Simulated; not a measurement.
**Field-gradient calculation, with input and output: LaFeAsO (part 1 of 2)**

The run: field-gradient calculation of LaFeAsO (8 atoms in the cell). Method and program: DFT PBE+U, scalar-relativistic, plane waves, PAW, Ueff = 4 eV on Fe d, spin-polarised.

The structure derives from an entry of the Crystallography Open Database. Figures and captions count atoms from 1; the log counts them from 0 in places.

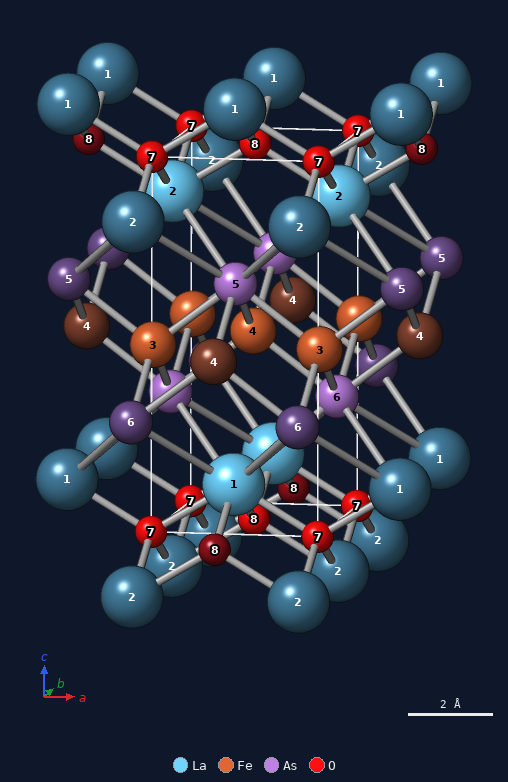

*The input geometry (ball-and-stick view of the cell of the calculation, seen slightly off an axis; neighbours outside the cell are drawn fainter; atoms are numbered from 1 in the order of the input).*

Input:
```yaml
crystal:
  lattice:
    - [4.0974366261, 0.0207764957, 0.0263950056]
    - [0.0207839141, 4.0974542508, 0.0264679089]
    - [0.0554268893, 0.055513903, 9.1387694966]
  atoms:
    - { symbol: La, position: [0.4959935346, -0.0040160718, 0.1332688344] }
    - { symbol: La, position: [0.0040061122, 0.5040186632, 0.8667316083] }
    - { symbol: Fe, position: [0.0114989339, -0.0115067941, 0.4999984915], spin: 3.29 }
    - { symbol: Fe, position: [0.4885016369, 0.5115037022, 0.5000012367], spin: 3.29 }
    - { symbol: As, position: [0.502701692, 0.0027033351, 0.667114936] }
    - { symbol: As, position: [-0.0027002756, 0.4972948267, 0.3328844648] }
    - { symbol: O, position: [-0.0001855401, 0.0001818561, 8.754e-07] }
    - { symbol: O, position: [0.5001839062, 0.4998204827, -4.471e-07] }
basis:
  ecutwfc: 420
  ecutrho_ratio: 4
kpoints:
  mp_grid: { grid: [6, 6, 4] }
hamiltonian:
  xc: pbe
  hubbard: { sites: [{ species: Fe, l: d, u_eff: 4.0 }] }
  pseudopotentials: { kind: paw, frozen_core: stored }
scf:
  occupations: { method: gaussian, width: 0.05 }
  lower_state_search: "off"
output:
  forces: true
  stress: true
  eigenvalues: true
  populations: true
  hubbard: { sites: [{ species: La, l: f }, { species: Fe, l: d }] }
  efg:
    contact_densities: true
    quadrupole_moments_barn: { O: -0.02558, Fe: 0.16, As: 0.311, La: 0.206 }
magnetization:
  spin_polarized: true
checkpoint:
  read: start.run
  write: ck
  compress: false
  write_wavefunctions: false
  write_every: 100000
```

Run on 4 threads of Intel Xeon @ 2.50GHz (Skylake/Cascade Lake), 12 GiB of memory available, shared host.

Launch command:
```bash
dft run input.yaml --threads 4 --pin off --max-ram 10240MiB --backend cpu --events-out ev --progress --plain --runs-dir out
```

Output:
```
Warning: the atoms were moved onto the symmetric positions of the space group found under crystal.symmetry.tolerance 1.0e-5 (fractional; no operation is sought that the atoms, as they stand in a round, miss by more than twice it, and no atom is moved by as much as it), and the run uses the moved positions. Before a round's move an operation carried an atom to 1.31e-5 Å from where it should land, the largest such distance. Atom 2 (counting from 0) moved farthest, by 6.56e-6 Å; the longest move in fractions of the cell, of whichever atom, is 0.15 of the tolerance, in 1 round. To run the atoms as typed, lower crystal.symmetry.tolerance until the operations that they miss are no longer found, or set crystal.symmetry.detect: false (a key that needs symmetry detection or time reversal refuses this as the deck is read). The positions used, in the order of the run's atom list: position: [0.49599371119999996, -0.004017367500000013, 0.13326861305]; position: [0.004006288799999994, 0.5040173675, 0.86673138695]; position: [0.011498648500000007, -0.011505248149999984, 0.4999986274]; position: [0.48850135149999996, 0.51150524815, 0.5000013726]; position: [0.5027009838, 0.002704254199999989, 0.6671152356]; position: [-0.0027009838000000347, 0.4972957458, 0.3328847644]; position: [-0.00018472314999996427, 0.00018068669999999547, 6.612500000068881e-7]; position: [0.50018472315, 0.4998193133, -6.612500000153017e-7];
Warning: 2 symmetry operations that the atoms keep within the bar at which the run's group was sought (crystal.symmetry.tolerance 1.0e-5, or twice it) were not taken beside the 2 unitary ones that the detection took (of a slab, those that keep its plane). If the more symmetric cell is meant, write the vectors of crystal.lattice to more decimals, or, with the positions in fractional coordinates, give it by lengths and angles (which lays the cell in the standard orientation, to which the deck's other Cartesian keys then refer), with the lengths that are meant to be equal typed equal, the angles likewise, and each angle that the symmetry fixes typed at its exact value (of a frozen-density pass: in the run whose state it reads). The detection then takes those 2 too, where the atoms keep them as a group. The lattice (crystal.lattice as typed, or as saved on a frozen-density pass laid at its state's geometry) misses each of them by more than the tolerance, the farthest off changing a squared length by the fraction 4.0e-5. The run does not impose them: its cell is that one, or, where this deck is also told that its lattice was moved onto its group, that cell laid onto the operations that were taken. If the cell is strained on purpose, what lies past the tolerance is rightly left out.
Warning: checkpoint.read: the run can stay near the saved state's solution: 6 site(s) moved relative to the saved geometry (max |Δs| = 1.546e-6 fractional); the SCF starts from the saved state under `checkpoint.density_extrapolation: transplant`, in force with no word given. A run without `checkpoint.read` takes nothing of the state. A lower free energy from it at the same positions (and U, V and field ramp, if any), with starting moments typed, shows a solution that this start missed, and an equal or higher one rules none out (checkpoint.read, Limitations, in the input reference)
La: projections on atomic orbitals take those of the free atom [Kr 4d10] 4f0 5s2 5p6 5d1 6s2, of charge +0.00 (hamiltonian.pseudopotentials.projection_atoms); the dataset's partial waves leave at most 1.9e-5 of an orbital's norm unspanned inside its sphere
Fe: projections on atomic orbitals take those of the free atom [Ne] 3s2 3p6 3d6 4s2, of charge +0.00 (hamiltonian.pseudopotentials.projection_atoms); the dataset's partial waves leave at most 1.1e-6 of an orbital's norm unspanned inside its sphere
As: projections on atomic orbitals take those of the free atom [Ar] 3d10 4s2 4p3, of charge +0.00 (hamiltonian.pseudopotentials.projection_atoms); the dataset's partial waves leave at most 1.7e-6 of an orbital's norm unspanned inside its sphere
O: projections on atomic orbitals take those of the free atom [He] 2s2 2p4, of charge +0.00 (hamiltonian.pseudopotentials.projection_atoms); the dataset's partial waves leave at most 1.9e-8 of an orbital's norm unspanned inside its sphere
La: output.efg is read without spin–orbit coupling, which moves field gradients at and beside such atoms by some per cent and up to a factor of two; PAW files take it under magnetization.noncollinear and magnetization.spin_orbit
Engine: dft, x86_64-unknown-linux-gnu
Pseudopotentials: kind: paw
Pseudopotential: La, paw, valence charge 11, recommended cutoff 420 eV (normal), La.paw
Pseudopotential: Fe, paw, valence charge 16, recommended cutoff 420 eV (normal), Fe.paw
Pseudopotential: As, paw, valence charge 15, recommended cutoff 420 eV (normal), As.paw
Pseudopotential: O, paw, valence charge 6, recommended cutoff 420 eV (normal), O.paw
Functional definition: PBE
  parameter kappa = 0.804
  parameter beta = 0.06672455060314922
  exchange = pbe_x(kappa = kappa, mu = beta*pi^2/3)
  correlation = pbe_c(beta = beta)
Crystal: 8 atoms, lattice volume = 153.415 Å³
Basis set: ecut = 420 eV, 2999 PW (Γ), exchange–correlation on 60×60×128 points (8 copies of the dense FFT grid, shifted against one another)
Bands: 62, of which v1, the nominal top of the filled ones, is band 48 counted from 1 (47 counted from 0)
Symmetry: 2 space group operations
Space group: P-1 (ITA 2), of the structure as read, at distance tolerance 5.4e-5 Å
Magnetic group: BNS 2.4 (UNI 4), of the structure as read, at distance tolerance 5.4e-5 Å
k-points: 76 of 144
Non-local potential: La, projectors of the file, l = 0: 3, l = 1: 2, l = 2: 2, l = 3: 3
Non-local potential: Fe, projectors of the file, l = 0: 3, l = 1: 2, l = 2: 3, l = 3: 1
Non-local potential: As, projectors of the file, l = 0: 2, l = 1: 2, l = 2: 3, l = 3: 1
Non-local potential: O, projectors of the file, l = 0: 2, l = 1: 2, l = 2: 1
PAW form: soft (Blöchl's): semilocal exchange-correlation on the pseudo side does not see the compensation charge
PAW one-centre angular grid: La, 590 points (default); XC on 64 Gauss nodes
PAW one-centre angular grid: Fe, 590 points (default); XC on 64 Gauss nodes
PAW one-centre angular grid: As, 590 points (default); XC on 64 Gauss nodes
PAW one-centre angular grid: O, 110 points (default); XC on 64 Gauss nodes
Initial density: read from a saved state, or passed on in memory by an earlier SCF of this step, an earlier step, the calling program or the single point that the run made first, carried with its atoms to this geometry
Starting moments: Σ|m| = 6.58 μB on 2 of 8 sites; this step starts from the density that it was given
Initial wavefunctions: pseudopotential atomic-orbital guess
Functional: x = pbe(κ = 0.804, μ = 0.2195149727645171), c = pbe(β = 0.06672455060314922)
iter 1 solved again at ethr=6.02e-7 eV; its pass at ethr=3.10e-3 eV (dr2=5.78e-4 eV) is discarded
SCF iter   1: F=—  HF=-32313.179379 eV  |F-HF|=—  |Δ(HF+E_count)|=         —  Δρ=9.04e-7 (↑9.03e-7 ↓9.04e-7)  dr2=1.57e-9  dr2_m=7.98e-10  M=6.022 μB ∫|m|=6.701 μB  β_m=0.30  ethr=6.02e-7  ⟨swp⟩=3.5  Hψ=62578  notcnv=0
eigensolver tolerance schedule: the retry pair's looser diagonalisation over-reported the residual by 367412.16 of it (diagonalisation noise at an unbounded share of the residual, at the tolerance the schedule requests for it); recorded, not acted on — ethr = c·dr2/N_el stays at c = 1.0e-1
preconditioner: auto → Kerker (q_TF=auto, 2.523 Å⁻¹)  [metal: Δε(μ)=0.007 eV  Ē_g=10.049 eV  σ=0.050 eV  W_gap=0.07  n_scr=38 (ndim 8)  ℏωp=22.4 eV  f_vac=0.000  D(μ)=2.79/eV (n_scr^D=16)]
spin=Collinear: Kerker preconditioning applied to the charge; magnetization (m = ρ↑ − ρ↓) channel mixes plain (no charge-response kernel on spin).
SCF iter   2: F=—  HF=-32313.179380 eV  |F-HF|=—  |Δ(HF+E_count)|=   8.07e-7  Δρ=6.43e-7 (↑5.65e-7 ↓6.43e-7)  dr2=4.26e-10  dr2_m=3.85e-10  M=6.022 μB ∫|m|=6.701 μB  β_m=0.34  ethr=1.64e-12  ⟨swp⟩=7.6  Hψ=41044  notcnv=0
SCF iter   3: F=-32313.179380 eV  HF=-32313.179380 eV  |F-HF|=4.04e-10  |Δ(HF+E_count)|=  3.27e-10  Δρ=4.75e-7 (↑3.33e-7 ↓4.75e-7)  dr2=7.09e-11  dr2_m=1.91e-10  M=6.022 μB ∫|m|=6.701 μB  ethr=1.00e-12  ⟨swp⟩=1.0  Hψ=20961  notcnv=0
SCF 1 converged in 3 iterations: F = -32313.179380 eV  dr2 = 7.09e-11
  greatest PAW one-centre occupation: 1.004 electrons in one spin orbital (limit 2), on the Fe atom at site 3 (counted from 0), in its partial waves of l = 1
SCF converged after 3 iterations
Magnetization: 6.0217 μB (51.0109 up, 44.9891 down)
Absolute magnetization: 6.7000 μB (∫|ρ↑−ρ↓|, with the PAW one-centre terms)
Spin contamination: 0.4307 ħ² per cell (⟨S²⟩ above its minimum at these occupations)
Per-site moments (μB) at R_I (Å): [(0.006244841610078058, 0.982937162904072), (0.006244841610078025, 0.9829371629040722), (2.98923196903426, 1.0491487929957197), (2.9892319690342593, 1.04914879299572), (-0.10342806039513283, 1.0491487929957197), (-0.10342806039513223, 1.04914879299572), (-0.005757674998605293, 0.9829371629040722), (-0.005757674998604998, 0.982937162904072)]
Free energy (F): -32313.179380 eV
Harris-Foulkes:  -32313.179380 eV  (|F-HF|=4.04e-10)
Internal energy: -32313.175887 eV  (E = F + TS)
E sigma→0 (E₀):  -32313.177633 eV
Entropy (-TS):   -0.003493 eV (-0.437 meV/atom)
Fermi energy:    11.195094 eV
```

The run behind this (8 atoms in its input, 3 SCF iterations) took 43 s of wall time on 4 threads of Intel Xeon Platinum 8259CL (Skylake/Cascade Lake). The machine was shared, and the program was a development build.
